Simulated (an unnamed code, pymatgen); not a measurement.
# Which functional gets the lattice constants of Y₂Ti₂O₇ right?

Y₂Ti₂O₇ (space group Fd3̄m, No. 227), a = 10.099 Å, as measured (European Journal of Solid State and Inorganic Chemistry 34, 553 (1997)). The cell and the atoms were relaxed at zero pressure with four functionals in the unnamed code.

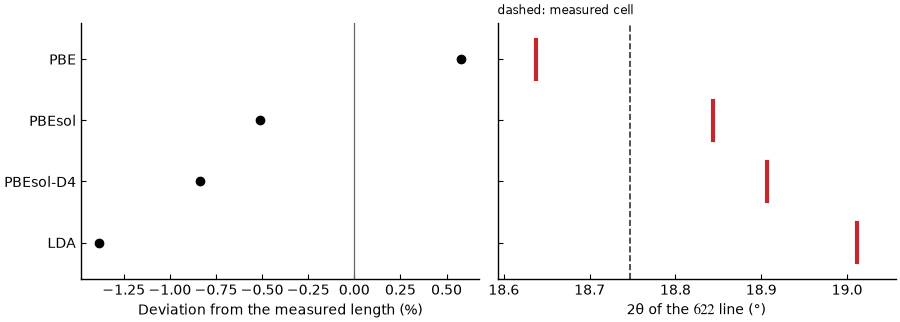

PBEsol comes closest to the measured volume (−1.5 %); LDA gives the smallest cell (−4.1 %) and PBE the largest (+1.7 %). LDA, PBEsol and PBE follow in their usual order: LDA binds most strongly, PBE least. The dispersion correction in PBEsol-D4 makes the cell's volume 1.0 % smaller than with PBEsol alone. In a powder pattern that matters: with X-rays of 0.4959 Å the (622) line stands at 18.75° for the measured cell and between 18.64° and 19.01° for the computed ones, a smaller cell giving the larger angle. The computed cells leave out thermal expansion and zero-point motion, which usually make a real cell slightly larger; it was measured at 293 K.

```
functional   a (Å)  volume (%)
  measured  10.099            
       LDA   9.959        −4.1
 PBEsol-D4  10.014        −2.5
    PBEsol  10.047        −1.5
       PBE  10.157        +1.7
```

Run times and hardware (Y2Ti2O7), all on 4 threads of Arm Neoverse V1, shared host:

| program | run | level | atoms | k-mesh | cutoff | wall time |
| --- | --- | --- | --- | --- | --- | --- |
| pymatgen | X-ray powder pattern | – | – | – | – | 1.9 s |
| unnamed code | cell relaxation | PBEsol | 22 | 5×5×5 | 420 eV | 34 s |
| unnamed code | cell relaxation | PBEsol-D4 | 22 | 5×5×5 | 420 eV | 42 s |
| unnamed code | cell relaxation | LDA | 22 | 5×5×5 | 420 eV | 39 s |
| unnamed code | cell relaxation | PBE | 22 | 5×5×5 | 420 eV | 35 s |
